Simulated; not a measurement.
# Field-gradient calculation of Ti₄Bi₂O₁₁

The run: field-gradient calculation of Ti₄Bi₂O₁₁ (C2/m, 17 atoms in the cell). Method and program: DFT, PBE, plane waves, PAW, no spin polarisation.

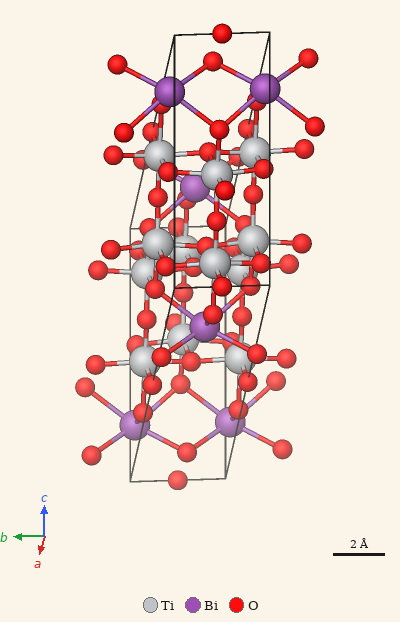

*The input geometry (ball-and-stick view of the cell 2 times as large as that of the calculation, set on its symmetry axes, seen at an oblique angle; bonded neighbours outside the cell are drawn too).*

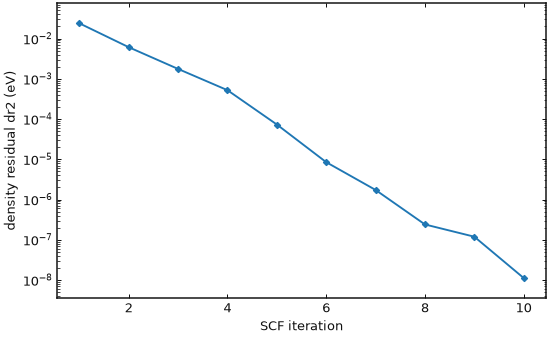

*Convergence of the self-consistent field: density residual dr2 against the SCF iteration.*

The residual falls at every step.

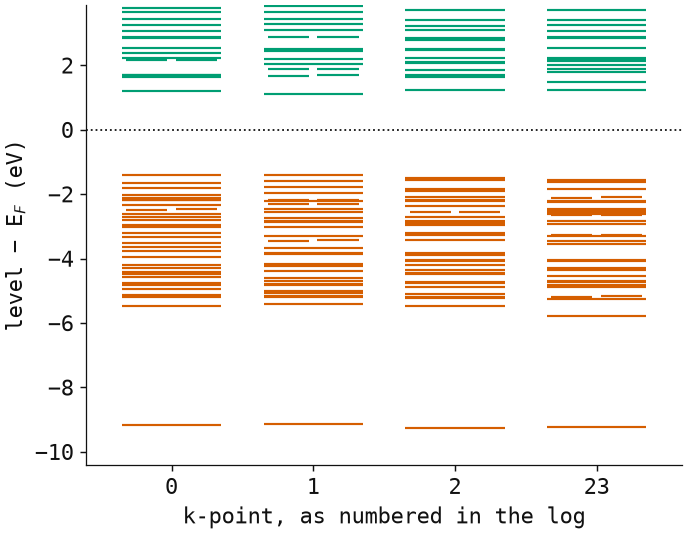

*Kohn–Sham levels near the Fermi level (dotted) at the few k-points that the log prints; levels within 0.02 eV of each other stand side by side.*

Among these points the highest filled and lowest empty levels are 2.51 eV apart; the gap on the full mesh, 2.24 eV, has an edge at a point that isn't printed.

The input that produced these results follows, with the program's output.

## Input file
```yaml
crystal:
  lattice:
    - [7.3206, -1.9016, 0.0]
    - [7.3206, 1.9016, 0.0]
    - [-6.8673639874, 0.0, 7.4717885014]
  atoms:
    - { symbol: Ti, position: [0.6624644991, 0.6624644991, 0.2178059258] }
    - { symbol: Ti, position: [0.3375355009, 0.3375355009, 0.7821940742] }
    - { symbol: Ti, position: [0.6199800052, 0.6199800052, 0.5343360667] }
    - { symbol: Ti, position: [0.3800199948, 0.3800199948, 0.4656639333] }
    - { symbol: Bi, position: [0.1084519047, 0.1084519047, 0.8589058865] }
    - { symbol: Bi, position: [0.8915480953, 0.8915480953, 0.1410941135] }
    - { symbol: O, position: [0.1996238943, 0.1996238943, 0.2386266624] }
    - { symbol: O, position: [0.8003761057, 0.8003761057, 0.7613733376] }
    - { symbol: O, position: [0.8553801918, 0.8553801918, 0.4299372576] }
    - { symbol: O, position: [0.1446198082, 0.1446198082, 0.5700627424] }
    - { symbol: O, position: [0.5, 0.5, 0.0] }
    - { symbol: O, position: [0.4365725487, 0.4365725487, 0.3310781463] }
    - { symbol: O, position: [0.5634274513, 0.5634274513, 0.6689218537] }
    - { symbol: O, position: [0.6254254228, 0.6254254228, 0.3548553119] }
    - { symbol: O, position: [0.3745745772, 0.3745745772, 0.6451446881] }
    - { symbol: O, position: [0.7083184641, 0.7083184641, 0.0493232924] }
    - { symbol: O, position: [0.2916815359, 0.2916815359, 0.9506767076] }
kpoints:
  mp_grid: { grid: [5, 5, 3], shift: [0.5, 0.5, 0.5] }
scf:
  occupations: { method: fermi_dirac, width: 0.02 }
  lower_state_search: standard
hamiltonian:
  xc: pbe
  pseudopotentials: { kind: paw }
output:
  forces: true
  stress: true
  populations: true
  efg:
    quadrupole_moments_barn: { Ti: 0.247, Bi: -0.516, O: -0.02558 }
    contact_densities: true
```

Launch command:
```bash
dft run input.yaml --threads 4 --pin off --max-ram 8192MiB --backend cpu --events-out ev --progress --plain --runs-dir out
```

## What the program printed
```
basis.fft_grid_basis auto: the FFT boxes are laid along the combinations [[1, -1, 0], [0, 1, 0], [1, 0, 1]] of the cell's own vectors, 3.803, 7.564 and 7.723 Å long. The dense box has 27×54×54 points. Along the cell's own vectors, as sized, it would have 54×54×72, 2.67 times as many. Of the 4 symmetry operations that the crystal satisfies within crystal.symmetry.tolerance (time reversal apart; of a slab, those that keep its plane) the dense box along the cell's own vectors carries 4, and the one as laid loses 2 of those. basis.fft_grid_basis: typed keeps the cell's own vectors: state it where this run's energies or levels are differenced outside the engine with another run's, or held beside a run that keeps those vectors.
Bi: output.efg is read without spin–orbit coupling, which moves field gradients at and beside such atoms by some per cent and up to a factor of two; PAW files take it under magnetization.noncollinear and magnetization.spin_orbit
Engine: dft, aarch64-unknown-linux-gnu
Pseudopotentials: kind: paw
Pseudopotential: Ti, paw, valence charge 12, recommended cutoff 420 eV (normal), Ti.paw
Pseudopotential: Bi, paw, valence charge 15, recommended cutoff 420 eV (normal), Bi.paw
Pseudopotential: O, paw, valence charge 6, recommended cutoff 420 eV (normal), O.paw
Functional definition: PBE
  parameter kappa = 0.804
  parameter beta = 0.06672455060314922
  exchange = pbe_x(kappa = kappa, mu = beta*pi^2/3)
  correlation = pbe_c(beta = beta)
Crystal: 17 atoms, lattice volume = 208.027 Å³
Basis set: ecut = 420 eV, 4067 PW (Γ), FFT grids on a1−a2, a2, a1+a3, exchange–correlation on 54×108×108 points (8 copies of the dense FFT grid, shifted against one another)
Bands: 89, of which v1, the nominal top of the filled ones, is band 72 counted from 1 (71 counted from 0)
Symmetry: 4 space group operations
Space group: C2/m (ITA 12), of the structure as read, at distance tolerance 5.9e-5 Å
k-points: 24 of 75
Non-local potential: Ti, projectors of the file, l = 0: 3, l = 1: 2, l = 2: 3, l = 3: 1
Non-local potential: Bi, projectors of the file, l = 0: 2, l = 1: 2, l = 2: 2, l = 3: 2
Non-local potential: O, projectors of the file, l = 0: 2, l = 1: 2, l = 2: 1
PAW form: soft (Blöchl's): semilocal exchange-correlation on the pseudo side does not see the compensation charge
PAW one-centre angular grid: Ti, 590 points (default); XC on 64 Gauss nodes
PAW one-centre angular grid: Bi, 590 points (default); XC on 64 Gauss nodes
PAW one-centre angular grid: O, 110 points (default); XC on 64 Gauss nodes
Initial density: superposition of atomic densities (neutral atoms: chi_scale 0, normalization atom), corrected by the library's trained network
Initial wavefunctions: pseudopotential atomic-orbital guess
Functional: x = pbe(κ = 0.804, μ = 0.2195149727645171), c = pbe(β = 0.06672455060314922)
SCF iter   1: F=—  HF=-41049.118633 eV  |F-HF|=—  |Δ(HF+E_count)|=         —  Δρ=3.52e-3  dr2=2.40e-2  ethr=1.77e-3  ⟨swp⟩=6.0  Hψ=8238  notcnv=0  defer=60
preconditioner: auto → Resta (q_TF=auto, 2.566 Å⁻¹)  ε∞=5.5  [insulator: Δε(μ)=2.187 eV  Ē_g=12.883 eV  σ=0.020 eV  W_gap=1.00  n_scr=58 (ndim 8)  ℏωp=27.2 eV  f_vac=0.028  D(μ)=0.00/eV (n_scr^D=0)  ε∞_Penn≈5.5]
SCF iter   2: F=—  HF=-41049.118079 eV  |F-HF|=—  |Δ(HF+E_count)|=   5.55e-4  Δρ=2.10e-3  dr2=6.11e-3  ethr=1.67e-5  ⟨swp⟩=2.7  Hψ=3997  notcnv=0  defer=236
SCF iter   3: F=—  HF=-41049.117996 eV  |F-HF|=—  |Δ(HF+E_count)|=   8.23e-5  Δρ=1.01e-3  dr2=1.76e-3  ethr=4.24e-6  ⟨swp⟩=2.0  Hψ=2980  notcnv=0  defer=236
SCF iter   4: F=—  HF=-41049.118254 eV  |F-HF|=—  |Δ(HF+E_count)|=   2.58e-4  Δρ=4.80e-4  dr2=5.22e-4  ethr=1.22e-6  ⟨swp⟩=2.0  Hψ=2458  notcnv=0  defer=236
SCF iter   5: F=—  HF=-41049.118290 eV  |F-HF|=—  |Δ(HF+E_count)|=   3.61e-5  Δρ=1.68e-4  dr2=7.32e-5  ethr=3.63e-7  ⟨swp⟩=2.0  Hψ=2798  notcnv=0  defer=236
SCF iter   6: F=—  HF=-41049.117808 eV  |F-HF|=—  |Δ(HF+E_count)|=   4.82e-4  Δρ=5.28e-5  dr2=8.48e-6  ethr=5.09e-8  ⟨swp⟩=2.0  Hψ=2784  notcnv=0  defer=236
SCF iter   7: F=—  HF=-41049.117811 eV  |F-HF|=—  |Δ(HF+E_count)|=   2.68e-6  Δρ=2.59e-5  dr2=1.73e-6  ethr=5.89e-9  ⟨swp⟩=2.0  Hψ=2724  notcnv=0  defer=236
SCF iter   8: F=—  HF=-41049.117811 eV  |F-HF|=—  |Δ(HF+E_count)|=   6.87e-7  Δρ=1.07e-5  dr2=2.40e-7  ethr=1.20e-9  ⟨swp⟩=2.0  Hψ=2740  notcnv=0  defer=236
SCF iter   9: F=—  HF=-41049.117811 eV  |F-HF|=—  |Δ(HF+E_count)|=   1.87e-7  Δρ=7.52e-6  dr2=1.19e-7  ethr=6.94e-11  ⟨swp⟩=10.7  Hψ=8830  notcnv=0
SCF iter  10: F=-41049.117811 eV  HF=-41049.117811 eV  |F-HF|=9.14e-9  |Δ(HF+E_count)|=   9.77e-9  Δρ=2.33e-6  dr2=1.12e-8  ethr=6.94e-11  ⟨swp⟩=4.0  Hψ=5983  notcnv=0
SCF 1 converged in 10 iterations: F = -41049.117811 eV  dr2 = 1.12e-8
  greatest PAW one-centre occupation: 0.999 electrons in one spin orbital (limit 2), on the Ti atom at site 3 (counted from 0), in its partial waves of l = 0
SCF converged after 10 iterations
Free energy (F): -41049.117811 eV
Harris-Foulkes:  -41049.117811 eV  (|F-HF|=9.14e-9)
Internal energy: -41049.117811 eV  (E = F + TS)
E sigma→0 (E₀):  -41049.117811 eV
Fermi energy:    10.093218 eV
--- Per-component energies (eV) ---
  E_band       = -947.451112
  E_kinetic    = 3621.675698
  E_local      = -10362.383362  (includes V_loc(G=0)·N_el)
  E_nonlocal   = 1667.150692
  E_hartree    = 3790.299522
  E_xc         = -1511.511677
  E_vxc        = -1821.213031  (∫ρ·V_xc dr)
  E_paw        = -27245.206932  (= ΣΔE_a)
  E_vpaw       = -1633.308223  (= ΣTr[D̂ρ^β])
  E_aug_tail   = 0.026361  (compensation charges beyond the density's cutoff)
  E_ewald      = -11009.168113
  E_smearing   = -0.000000  (= −TS)
  E_closure    = 0.000000  (closes the sum)
  Σ components = -41049.117811   (vs F -41049.117811, Δ=0.00e0)
--- Forces (eV/Å), atoms counted from 1 ---
  atom   1  Ti    -0.00065579     0.00000000    -0.00242970
  atom   2  Ti     0.00065579     0.00000000     0.00242970
  atom   3  Ti    -0.01135921     0.00000000    -0.01031122
  atom   4  Ti     0.01135921     0.00000000     0.01031122
  atom   5  Bi    -0.00142316     0.00000000    -0.00195917
  atom   6  Bi     0.00142316     0.00000000     0.00195917
  atom   7  O     -0.00453769     0.00000000    -0.00335938
  atom   8  O      0.00453769     0.00000000     0.00335938
  atom   9  O      0.00178921     0.00000000     0.00231694
  atom  10  O     -0.00178921     0.00000000    -0.00231694
  atom  11  O      0.00000000     0.00000000     0.00000000
  atom  12  O      0.00403893     0.00000000     0.00522427
  atom  13  O     -0.00403893     0.00000000    -0.00522427
  atom  14  O      0.00084965     0.00000000    -0.00277838
  atom  15  O     -0.00084965     0.00000000     0.00277838
  atom  16  O     -0.00217790     0.00000000    -0.00116313
  atom  17  O      0.00217790     0.00000000     0.00116313
  max |Σ_I F_I| component: 1.30e-18 eV/Å
--- Stress (GPa, compression-positive) ---
        4.222768       0.000000      -0.132369
        0.000000       2.230347       0.000000
       -0.132369       0.000000       3.150016
  P = ⅓ Tr σ = 3.2010 GPa (32.010 kbar)
--- PAW observables at the nuclei: V_zz in 10²¹ V/m², potentials from the cell's mean, atoms counted from 1 ---
  atom   1  Ti V_zz =    -0.400544   η = 0.3048   by run symmetry: allowed   C_q = -2.3922 MHz
            electrostatic potential = -2528.651889 V   contact ρ = 56792.597289 e/Å³
  atom   2  Ti V_zz =    -0.400544   η = 0.3048   by run symmetry: allowed   C_q = -2.3922 MHz
            electrostatic potential = -2528.651889 V   contact ρ = 56792.597289 e/Å³
  atom   3  Ti V_zz =    +2.975940   η = 0.1497   by run symmetry: allowed   C_q = +17.7736 MHz
            electrostatic potential = -2528.533047 V   contact ρ = 56792.371339 e/Å³
  atom   4  Ti V_zz =    +2.975940   η = 0.1497   by run symmetry: allowed   C_q = +17.7736 MHz
            electrostatic potential = -2528.533047 V   contact ρ = 56792.371339 e/Å³
  atom   5  Bi V_zz =   -44.950756   η = 0.6964   by run symmetry: allowed   C_q = +560.8427 MHz
            electrostatic potential = -17828.589697 V   contact ρ = 17906771.248784 e/Å³
  atom   6  Bi V_zz =   -44.950756   η = 0.6964   by run symmetry: allowed   C_q = +560.8427 MHz
            electrostatic potential = -17828.589697 V   contact ρ = 17906771.248784 e/Å³
  atom   7  O  V_zz =    -2.579651   η = 0.5634   by run symmetry: allowed   C_q = +1.5956 MHz
            electrostatic potential = -625.888039 V   contact ρ = 2157.228149 e/Å³
  atom   8  O  V_zz =    -2.579651   η = 0.5634   by run symmetry: allowed   C_q = +1.5956 MHz
            electrostatic potential = -625.888039 V   contact ρ = 2157.228149 e/Å³
  atom   9  O  V_zz =    -2.639947   η = 0.0579   by run symmetry: allowed   C_q = +1.6329 MHz
            electrostatic potential = -625.981981 V   contact ρ = 2157.383107 e/Å³
  atom  10  O  V_zz =    -2.639947   η = 0.0579   by run symmetry: allowed   C_q = +1.6329 MHz
            electrostatic potential = -625.981981 V   contact ρ = 2157.383107 e/Å³
  atom  11  O  V_zz =    -1.739424   η = 0.2007   by run symmetry: allowed   C_q = +1.0759 MHz
            electrostatic potential = -626.032582 V   contact ρ = 2158.147862 e/Å³
  atom  12  O  V_zz =    -2.970501   η = 0.7442   by run symmetry: allowed   C_q = +1.8373 MHz
            electrostatic potential = -625.879739 V   contact ρ = 2158.207326 e/Å³
  atom  13  O  V_zz =    -2.970501   η = 0.7442   by run symmetry: allowed   C_q = +1.8373 MHz
            electrostatic potential = -625.879739 V   contact ρ = 2158.207326 e/Å³
  atom  14  O  V_zz =    +1.113187   η = 0.1978   by run symmetry: allowed   C_q = -0.6885 MHz
            electrostatic potential = -626.196936 V   contact ρ = 2158.323831 e/Å³
  atom  15  O  V_zz =    +1.113187   η = 0.1978   by run symmetry: allowed   C_q = -0.6885 MHz
            electrostatic potential = -626.196936 V   contact ρ = 2158.323831 e/Å³
  atom  16  O  V_zz =    +4.322443   η = 0.6044   by run symmetry: allowed   C_q = -2.6735 MHz
            electrostatic potential = -625.784817 V   contact ρ = 2158.784094 e/Å³
  atom  17  O  V_zz =    +4.322443   η = 0.6044   by run symmetry: allowed   C_q = -2.6735 MHz
            electrostatic potential = -625.784817 V   contact ρ = 2158.784094 e/Å³
--- Band table (eV; the first three rows and the last of 24) ---
  k-point 0: bands = ["-47.4498", "-47.4374", "-47.3019", "-47.3006", "-23.8352", "-23.7817", "-23.7376", "-23.7293", "-23.7263", "-23.6794", "-23.6164", "-23.5973", "-23.5748", "-23.5532", "-23.5513", "-23.5486", "-13.1418", "-13.0627", "-13.0048", "-12.9655", "-12.9618", "-12.9584", "-12.9515", "-12.9407", "-12.9020", "-12.8389", "-9.0969", "-8.4575", "-8.2630", "-7.8429", "-7.7896", "-7.6878", "-7.4965", "-7.3454", "-7.1961", "-7.1401", "-7.0606", "-0.5007", "0.9194", "4.6163", "4.8878", "4.9164", "4.9742", "5.1324", "5.2646", "5.3279", "5.5187", "5.6191", "5.6836", "5.8010", "5.8846", "6.1490", "6.3250", "6.4472", "6.5854", "6.7471", "6.8988", "7.0620", "7.1269", "7.3002", "7.3922", "7.4734", "7.6091", "7.6157", "7.7658", "7.8964", "7.9237", "7.9769", "8.0570", "8.2940", "8.4308", "8.6861", "11.3019", "11.7217", "11.7773", "11.8020", "12.2515", "12.2650", "12.3288", "12.4713", "12.6333", "12.9278", "12.9829", "13.1701", "13.3587", "13.5178", "13.7452", "13.8753", "14.0343"]
  k-point 1: bands = ["-47.4498", "-47.4374", "-47.3020", "-47.3005", "-23.8363", "-23.7791", "-23.7377", "-23.7293", "-23.7289", "-23.6751", "-23.6189", "-23.6006", "-23.5753", "-23.5509", "-23.5501", "-23.5490", "-13.1417", "-13.0626", "-13.0049", "-12.9655", "-12.9618", "-12.9583", "-12.9516", "-12.9405", "-12.9020", "-12.8389", "-9.0228", "-8.6022", "-8.2290", "-7.8503", "-7.8011", "-7.7033", "-7.4387", "-7.3337", "-7.1842", "-7.1245", "-7.0817", "-0.5247", "0.9552", "4.6702", "4.9000", "4.9315", "5.0170", "5.0889", "5.2592", "5.2964", "5.3805", "5.4764", "5.6904", "5.8586", "5.9141", "6.2353", "6.2600", "6.4095", "6.6520", "6.6561", "6.7856", "7.0825", "7.2309", "7.2724", "7.3467", "7.5521", "7.6258", "7.7817", "7.7962", "7.8858", "7.9121", "7.9240", "8.1190", "8.3282", "8.5009", "8.6751", "11.1984", "11.7734", "11.7879", "11.9634", "11.9738", "12.1180", "12.2773", "12.5412", "12.5985", "12.9663", "12.9740", "13.1743", "13.3809", "13.5359", "13.7406", "13.9430", "14.0905"]
  k-point 2: bands = ["-47.4498", "-47.4374", "-47.3019", "-47.3007", "-23.8415", "-23.7697", "-23.7377", "-23.7298", "-23.7292", "-23.6737", "-23.6255", "-23.6044", "-23.5737", "-23.5522", "-23.5478", "-23.5458", "-13.1418", "-13.0628", "-13.0046", "-12.9655", "-12.9618", "-12.9584", "-12.9514", "-12.9409", "-12.9020", "-12.8389", "-9.1574", "-8.3393", "-8.2267", "-7.8270", "-7.8152", "-7.6901", "-7.6173", "-7.3062", "-7.1974", "-7.1338", "-7.0704", "-0.4592", "0.8425", "4.6230", "4.8573", "4.8986", "4.9935", "5.1936", "5.3249", "5.3515", "5.6056", "5.6373", "5.7357", "5.8813", "6.0248", "6.0491", "6.1939", "6.2749", "6.6600", "6.8107", "6.8951", "7.1308", "7.1572", "7.2199", "7.2607", "7.3681", "7.5341", "7.5487", "7.7329", "7.8869", "7.9166", "8.0082", "8.1945", "8.2638", "8.5181", "8.5843", "11.3381", "11.7186", "11.7958", "11.9378", "12.1705", "12.1940", "12.3134", "12.5566", "12.6096", "12.8843", "12.9484", "13.1826", "13.3153", "13.5012", "13.8141", "14.0125", "14.0996"]
  k-point 23: bands = ["-47.4495", "-47.4378", "-47.3017", "-47.3008", "-23.8310", "-23.7875", "-23.7390", "-23.7279", "-23.7123", "-23.7000", "-23.6064", "-23.5868", "-23.5799", "-23.5604", "-23.5516", "-23.5484", "-13.1413", "-13.0628", "-13.0045", "-12.9656", "-12.9617", "-12.9582", "-12.9512", "-12.9412", "-12.9020", "-12.8389", "-9.0818", "-8.4462", "-8.2276", "-7.8838", "-7.8109", "-7.6449", "-7.6353", "-7.3883", "-7.2029", "-7.0520", "-7.0053", "-0.4098", "0.8502", "4.3059", "4.8419", "4.9123", "4.9270", "5.2097", "5.2774", "5.3510", "5.3945", "5.5470", "5.7300", "5.8002", "6.0148", "6.0405", "6.5430", "6.6270", "6.7859", "6.8320", "6.8324", "7.1549", "7.2456", "7.4417", "7.4594", "7.4830", "7.5386", "7.5647", "7.6250", "7.8374", "7.8680", "7.9780", "7.9897", "8.2559", "8.4824", "8.5390", "11.3410", "11.5797", "11.8989", "11.9855", "12.0927", "12.2241", "12.2685", "12.3165", "12.6183", "12.9407", "12.9840", "13.1654", "13.3334", "13.5067", "13.7968", "13.9704", "14.0140"]
--- Löwdin populations: 17 sites ---
  site symbol       q [e]
     0     Ti     10.7045
     1     Ti     10.7045
     2     Ti     10.6839
     3     Ti     10.6839
     4     Bi     13.5264
     5     Bi     13.5264
     6      O      6.6809
     7      O      6.6809
     8      O      6.6847
     9      O      6.6847
    10      O      6.6434
    11      O      6.7384
    12      O      6.7384
    13      O      6.6048
    14      O      6.6048
    15      O      6.7909
    16      O      6.7909
  spilling = 0.003664 (of n_electrons = 144.000000)
```

## File populations.tsv
```
# site	symbol	l	j	q
# orbitals = lowdin
# n_electrons = 144.000000
# spilling = 0.003664
0	Ti	0_3S	-	1.932811
0	Ti	0_4S	-	0.444049
0	Ti	1_3P	-	5.982927
0	Ti	2_3D	-	2.344691
1	Ti	0_3S	-	1.932811
1	Ti	0_4S	-	0.444049
1	Ti	1_3P	-	5.982927
1	Ti	2_3D	-	2.344691
2	Ti	0_3S	-	1.929199
2	Ti	0_4S	-	0.453827
2	Ti	1_3P	-	5.986870
2	Ti	2_3D	-	2.313979
3	Ti	0_3S	-	1.929199
3	Ti	0_4S	-	0.453827
3	Ti	1_3P	-	5.986870
3	Ti	2_3D	-	2.313979
4	Bi	0_6S	-	1.907675
4	Bi	1_6P	-	1.622003
4	Bi	2_5D	-	9.996733
5	Bi	0_6S	-	1.907675
5	Bi	1_6P	-	1.622003
5	Bi	2_5D	-	9.996733
6	O	0_2S	-	1.756751
6	O	1_2P	-	4.924180
7	O	0_2S	-	1.756751
7	O	1_2P	-	4.924180
8	O	0_2S	-	1.760824
8	O	1_2P	-	4.923910
9	O	0_2S	-	1.760824
9	O	1_2P	-	4.923910
10	O	0_2S	-	1.767983
10	O	1_2P	-	4.875447
11	O	0_2S	-	1.794286
11	O	1_2P	-	4.944116
12	O	0_2S	-	1.794286
12	O	1_2P	-	4.944116
13	O	0_2S	-	1.765695
13	O	1_2P	-	4.839087
14	O	0_2S	-	1.765695
14	O	1_2P	-	4.839087
15	O	0_2S	-	1.807515
15	O	1_2P	-	4.983342
16	O	0_2S	-	1.807515
16	O	1_2P	-	4.983342
```

## Summary

```tsv
quantity	value
outcome	converged
space group (tolerance 0.01 Å)	C2/m (12)
electrons treated	144
free energy	−41049.1178 eV
Fermi energy	10.093 eV
gap on the k-point mesh	2.24 eV
pressure	3.20 GPa
field gradient V_zz (10²¹ V/m²)	Ti −0.40, Ti −0.40, Ti 2.98, Ti 2.98, Bi −44.95, Bi −44.95, O −2.58, O −2.58 (the first 8 of 17 sites)
largest force (length of the vector)	0.015 eV/Å
hardware	4 threads of Arm Neoverse V1, 24 GiB of memory available, shared host
wall time	14 s (CPU time 52 s)
peak memory	0.99 GiB
```

## Remarks

Settings chosen away from the usual ones: scf.lower_state_search = "standard", kpoints.mp_grid.shift = [0.5, 0.5, 0.5]. The program warns: the field gradients leave out spin–orbit coupling. Spin–orbit coupling is left out, which matters for Bi.
